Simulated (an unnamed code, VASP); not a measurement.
## SnS2 (Berndtite-2T) in two plane-wave programs

Wanted: the spread between two codes on one cell, functional and k mesh.

Program: the unnamed code. Level of theory: plane waves, with VASP 6.6.1 beside it; G0W0 gap at PBE. Results are calculated unless marked as measured.

The database entry behind the starting cell differs from later determinations by our own check (c about 0.5 % short), so it need not match the best structure at ambient conditions.

## 1. Set-up

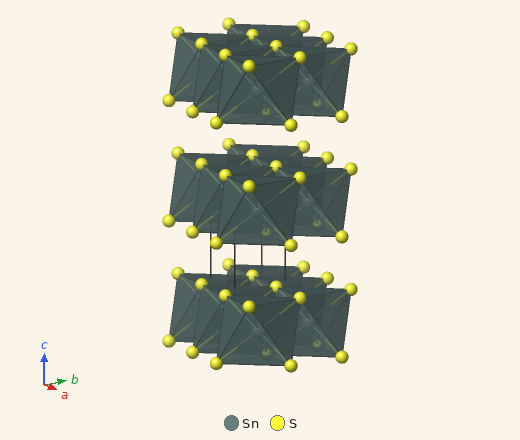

The starting structure, seen slightly off an axis (tin teal, sulfur yellow). 2×1×2 cells are drawn. Some periodic images of atoms are drawn too.

## 2. The unnamed code: G0W0 gap, PBE

The unnamed code runs on its default PAW (the set named soft_2) files.

Quasiparticle shifts depend on high empty states and on the cores, so they are the hardest test of two PAW sets.

input.yaml reads:

```yaml
crystal:
  lattice:
    - [3.67539, 0.0, 0.0]
    - [-1.837695, 3.1829811088, 0.0]
    - [0.0, 0.0, 5.868]
  atoms:
    - { symbol: Sn, position: [0.0, 0.0, 0.0] }
    - { symbol: S, position: [0.6666666667, 0.3333333333, 0.7463795953] }
    - { symbol: S, position: [0.3333333333, 0.6666666667, 0.2536204047] }
hamiltonian:
  xc: pbe
  pseudopotentials: { kind: paw }
kpoints:
  mp_grid: { grid: [6, 6, 4] }
scf:
  occupations: { method: fixed }
gw:
  n_empty_bands: 275
  ecut_chi: 150.0
  qp_bands: [v2, c2]
  qp_kpoints: band_edges
  screening: { model: contour_deformation }
```

On the command line:

```sh
$ dft run input.yaml --threads 4 --pin off --max-ram 9216MiB --backend cpu --events-out ev --progress --plain --runs-dir out
```

Numbers of over 12 decimals in the logs are rounded to 6 here.

What it wrote:

```text
Engine: dft, aarch64-unknown-linux-gnu
Pseudopotentials: kind: paw
Pseudopotential: Sn, paw, valence charge 14, recommended cutoff 420 eV (normal), Sn.paw
Pseudopotential: S, paw, valence charge 6, recommended cutoff 420 eV (normal), S.paw
Functional definition: PBE
  parameter kappa = 0.804
  parameter beta = 0.066725
  exchange = pbe_x(kappa = kappa, mu = beta*pi^2/3)
  correlation = pbe_c(beta = beta)
Crystal: 3 atoms, lattice volume = 68.648 Å³
Basis set: ecut = 420 eV, 1339 PW (Γ)
Bands: 17, of which v1, the nominal top of the filled ones, is band 13 counted from 1 (12 counted from 0)
Symmetry: 12 space group operations
Space group: P-3m1 (ITA 164), of the structure as read, at distance tolerance 4.1e-5 Å
k-points: 24 of 144
Non-local potential: Sn, projectors of the file, l = 0: 2, l = 1: 2, l = 2: 2, l = 3: 2
Non-local potential: S, projectors of the file, l = 0: 2, l = 1: 2, l = 2: 2
PAW form: soft (Blöchl's): semilocal exchange-correlation on the pseudo side does not see the compensation charge
PAW one-centre angular grid: Sn, 590 points (default); XC on 64 Gauss nodes
PAW one-centre angular grid: S, 110 points (default); XC on 64 Gauss nodes
Initial density: superposition of atomic densities (neutral atoms: chi_scale 0, normalization atom), corrected by the library's trained network
Initial wavefunctions: pseudopotential atomic-orbital guess
Functional: x = pbe(κ = 0.804, μ = 0.219515), c = pbe(β = 0.066725)
SCF iter   1: F=—  HF=-7829.422394 eV  |F-HF|=—  |Δ(HF+E_count)|=         —  Δρ=1.09e-3  dr2=4.82e-4  ethr=1.77e-3  ⟨swp⟩=5.0  Hψ=1914  notcnv=0  defer=43
preconditioner: auto → Resta (q_TF=auto, 2.321 Å⁻¹)  ε∞=3.0  [insulator: Δε(μ)=1.353 eV  Ē_g=15.974 eV  n_scr=22 (ndim 8)  ℏωp=22.9 eV  f_vac=0.021  ε∞_Penn≈3.0]
SCF iter   2: F=—  HF=-7829.421836 eV  |F-HF|=—  |Δ(HF+E_count)|=   5.59e-4  Δρ=5.87e-4  dr2=2.27e-4  ethr=1.85e-6  ⟨swp⟩=2.0  Hψ=963  notcnv=0  defer=45
SCF iter   3: F=—  HF=-7829.422023 eV  |F-HF|=—  |Δ(HF+E_count)|=   1.87e-4  Δρ=3.79e-4  dr2=8.30e-5  ethr=8.72e-7  ⟨swp⟩=2.0  Hψ=771  notcnv=0  defer=45
SCF iter   4: F=—  HF=-7829.421985 eV  |F-HF|=—  |Δ(HF+E_count)|=   3.80e-5  Δρ=1.55e-4  dr2=1.43e-5  ethr=3.19e-7  ⟨swp⟩=2.4  Hψ=582  notcnv=0  defer=43
SCF iter   5: F=—  HF=-7829.421980 eV  |F-HF|=—  |Δ(HF+E_count)|=   5.15e-6  Δρ=2.62e-5  dr2=8.94e-7  ethr=5.50e-8  ⟨swp⟩=2.0  Hψ=720  notcnv=0  defer=45
SCF iter   6: F=—  HF=-7829.421979 eV  |F-HF|=—  |Δ(HF+E_count)|=   9.18e-8  Δρ=1.89e-5  dr2=2.40e-7  ethr=3.44e-9  ⟨swp⟩=2.0  Hψ=470  notcnv=0  defer=45
SCF iter   7: F=-7829.421979 eV  HF=-7829.421979 eV  |F-HF|=2.28e-8  |Δ(HF+E_count)|=   8.64e-8  Δρ=5.92e-6  dr2=2.56e-8  ethr=3.85e-10  ⟨swp⟩=6.0  Hψ=1641  notcnv=0
SCF 1 converged in 7 iterations: F = -7829.421979 eV  dr2 = 2.56e-8
  greatest PAW one-centre occupation: 0.993 electrons in one spin orbital (limit 2), on the Sn atom at site 0 (counted from 0), in its partial waves of l = 2
NSCF: frozen V_eff on 24 k-points
G₀W₀ screening: q 1/24
G₀W₀ screening: q 2/24 (q-point 16)
G₀W₀ screening: q 3/24 (q-point 18)
G₀W₀ screening: q 4/24 (q-point 19)
G₀W₀ screening: q 5/24 (q-point 20)
G₀W₀ screening: q 6/24 (q-point 21)
G₀W₀ screening: q 7/24 (q-point 4)
G₀W₀ screening: q 8/24 (q-point 5)
G₀W₀ screening: q 9/24 (q-point 6)
G₀W₀ screening: q 10/24 (q-point 7)
G₀W₀ screening: q 11/24 (q-point 8)
G₀W₀ screening: q 12/24 (q-point 9)
G₀W₀ screening: q 13/24 (q-point 10)
G₀W₀ screening: q 14/24 (q-point 11)
G₀W₀ screening: q 15/24 (q-point 13)
G₀W₀ screening: q 16/24 (q-point 15)
G₀W₀ screening: q 17/24
G₀W₀ screening: q 18/24 (q-point 23)
G₀W₀ screening: q 19/24 (q-point 12)
G₀W₀ screening: q 20/24 (q-point 14)
G₀W₀ screening: q 21/24 (q-point 2)
G₀W₀ screening: q 22/24
G₀W₀ screening: q 23/24 (q-point 24)
G₀W₀ screening: q 24/24 (q-point 3)
G₀W₀ self-energy: k 1/21
G₀W₀ self-energy: k 2/21
G₀W₀ self-energy: k 3/21
G₀W₀ self-energy: k 4/21
G₀W₀ self-energy: k 5/21
G₀W₀ self-energy: k 6/21
G₀W₀ self-energy: k 7/21
G₀W₀ self-energy: k 8/21
G₀W₀ self-energy: k 9/21
G₀W₀ self-energy: k 10/21
G₀W₀ self-energy: k 11/21
G₀W₀ self-energy: k 12/21
G₀W₀ self-energy: k 13/21
G₀W₀ self-energy: k 14/21
G₀W₀ self-energy: k 15/21
G₀W₀ self-energy: k 16/21
G₀W₀ self-energy: k 17/21
G₀W₀ self-energy: k 18/21
G₀W₀ self-energy: k 19/21
G₀W₀ self-energy: k 20/21
G₀W₀ self-energy: k 21/21
SCF converged after 7 iterations
Free energy (F): -7829.421979 eV
Harris-Foulkes:  -7829.421979 eV  (|F-HF|=2.28e-8)
Internal energy: -7829.421979 eV  (E = F + TS)
E sigma→0 (E₀):  -7829.421979 eV
Fermi energy:    6.440674 eV
--- Per-component energies (eV) ---
  E_band       = -121.284507
  E_kinetic    = 400.058968
  E_local      = -1565.202063  (includes V_loc(G=0)·N_el)
  E_nonlocal   = 26.963386
  E_hartree    = 830.099611
  E_xc         = -574.564727
  E_vxc        = -268.552845  (∫ρ·V_xc dr)
  E_paw        = -5343.103800  (= ΣΔE_a)
  E_vpaw       = -374.752773  (= ΣTr[D̂ρ^β])
  E_aug_tail   = 0.000003  (compensation charges beyond the density's cutoff)
  E_ewald      = -1603.673357
  E_smearing   = -0.000000  (= −TS)
  E_closure    = 0.000000  (closes the sum)
  Σ components = -7829.421979   (vs F -7829.421979, Δ=0.00e0)
--- Band table (eV; the first three rows and the last of 24) ---
  k-point 0: bands = [... 9 lower, 5.7817, 6.0230, 6.0230, 6.4407, 8.1612, 10.0200, 11.7797, 11.7797]
  k-point 1: bands = [... 9 lower, 5.7216, 5.7216, 6.1103, 6.1103, 8.8943, 10.0568, 11.6360, 11.6360]
  k-point 2: bands = [... 9 lower, 5.6813, 5.6813, 6.1783, 6.1783, 9.3823, 10.0793, 11.5018, 11.5018]
  k-point 23: bands = [... 9 lower, 2.4077, 2.8932, 6.0892, 6.0892, 9.3271, 11.6521, 11.6521, 13.3253]
--- G₀W₀: contour deformation, 7 samples at zero and on the imaginary axis and 2 off it, 144 q-points, 275 empty bands' worth ---
  eigenvalues of the whole cell's RPA ε∞ on this k-mesh (on a slab, of 1 + 4πα/V) = 6.3844, 8.7534, 8.7534; static W/v taken at q = 0 is 0.123872
  bands read: the sum over 288 bands ends inside a degenerate multiplet in 1 slot, whose members it reads at an even weight; the widest, k=23: bands 288 to 289 (counted from 1) at 1/2 each
  gw.qp_kpoints: band_edges: 21 of 24 stored k-points solved, in 1 pass; an edge of the gap read off the rows below is read off those points alone
    valence top: of the k-points left out ik 16 came nearest to being solved in a further pass, in band 13 (counted from 1, as in the quasiparticle table): it holds the edge there only if its correction is more favourable than any solved in that band by at least 0.687 eV; those differ by 0.075 eV
    conduction bottom: of the k-points left out ik 17 came nearest to being solved in a further pass, in band 14 (counted from 1, as in the quasiparticle table): it holds the edge there only if its correction is more favourable than any solved in that band by at least 0.682 eV; those differ by 0.155 eV
    ik  band        ε_KS         Σx   Σc(E_QP)       V_xc       Z   E_QP_lin       E_QP  E_QP is
     0    12      6.0230   -18.2026     1.8804   -15.7901  0.7281     5.4840     5.4910  root
     0    13      6.4407   -18.4086     2.0332   -15.7760  0.7310     5.8336     5.8413  root
     0    14      8.1612   -11.7817    -3.5483   -15.4967  0.7767     8.3282     8.3279  root
     0    15     10.0200    -7.7607    -4.1995   -12.1112  0.7870    10.1713    10.1709  root
     1    12      6.1103   -18.2380     1.8292   -15.8756  0.7304     5.5705     5.5771  root
     1    13      6.1103   -18.2380     1.8292   -15.8756  0.7304     5.5705     5.5771  root
     1    14      8.8943   -12.2758    -3.6185   -16.0900  0.7646     9.0906     9.0900  root
     1    15     10.0568    -7.9238    -4.2200   -12.2982  0.7859    10.2116    10.2113  root
     2    12      6.1783   -18.2836     1.7953   -15.9568  0.7316     5.6405     5.6468  root
     2    13      6.1783   -18.2836     1.7953   -15.9568  0.7316     5.6405     5.6468  root
     2    14      9.3823   -12.1907    -3.9203   -16.3665  0.7557     9.6389     9.6378  root
     2    15     10.0793    -8.0743    -4.2312   -12.4553  0.7860    10.2294    10.2290  root
     3    12      6.2702   -18.2678     1.8048   -15.9235  0.7324     5.7245     5.7306  root
     3    13      6.3977   -18.3263     2.0272   -15.7022  0.7306     5.7929     5.8008  root
     3    14      9.1328   -12.1809    -3.8112   -16.2503  0.7518     9.3922     9.3909  root
     3    15     10.8130    -8.0606    -4.3966   -12.6358  0.7783    10.9919    10.9916  root
     4    12      5.7507   -18.0647     2.2210   -15.2288  0.7230     5.1243     5.1359  root
     4    13      6.1038   -18.1603     1.8951   -15.7200  0.7293     5.5517     5.5585  root
     4    14      8.9379   -11.6719    -3.7377   -15.6546  0.7573     9.1839     9.1829  root
     4    15     11.0879    -8.3413    -4.4876   -13.0392  0.7707    11.2988    11.2982  root
     5    12      5.3185   -17.7088     2.1748   -14.9531  0.7183     4.7251     4.7378  root
     5    13      6.1024   -18.1086     1.8689   -15.6966  0.7295     5.5525     5.5593  root
     5    14      9.0869   -11.5070    -3.8377   -15.6010  0.7560     9.3445     9.3432  root
     5    15     11.1511    -8.7238    -4.5161   -13.4500  0.7687    11.3616    11.3611  root
[...]
21    12      4.9730   -17.3395     2.5858   -14.1556  0.6949     4.3584     4.3750  root
    21    13      4.9730   -17.3395     2.5858   -14.1556  0.6949     4.3584     4.3750  root
    21    14      8.2802   -10.6162    -3.5325   -14.3488  0.7620     8.4808     8.4802  root
    21    15     13.2277    -9.1832    -5.1851   -14.7099  0.7284    13.5742    13.5693  root
    23    12      6.0892   -18.1922     2.0493   -15.5523  0.7271     5.4902     5.4988  root
    23    13      6.0892   -18.1922     2.0493   -15.5523  0.7271     5.4902     5.4988  root
    23    14      9.3271   -11.8915    -4.1036   -16.3100  0.7341     9.6448     9.6420  root
    23    15     11.6521    -7.7025    -4.4817   -12.4032  0.7794    11.8721    11.8711  root
```

Wall time 4.6 min (4 threads of Arm Neoverse V1, shared host); peak memory 0.87 GiB; 18 min of CPU time.

[end of part 1 of 2]

[Lines on the potential files, build, host, timing and source positions are cut from VASP's logs without a mark.]

[Logs are printed without paths, hosts, clocks, repeated set-up lines and the standing remarks that a program may print on its own settings, such as how far it seeks lower states.]

[Hosts, paths, dates, database ids (printed as entryN), source tags and the programs' standing remarks are cut or masked in the printed files.]
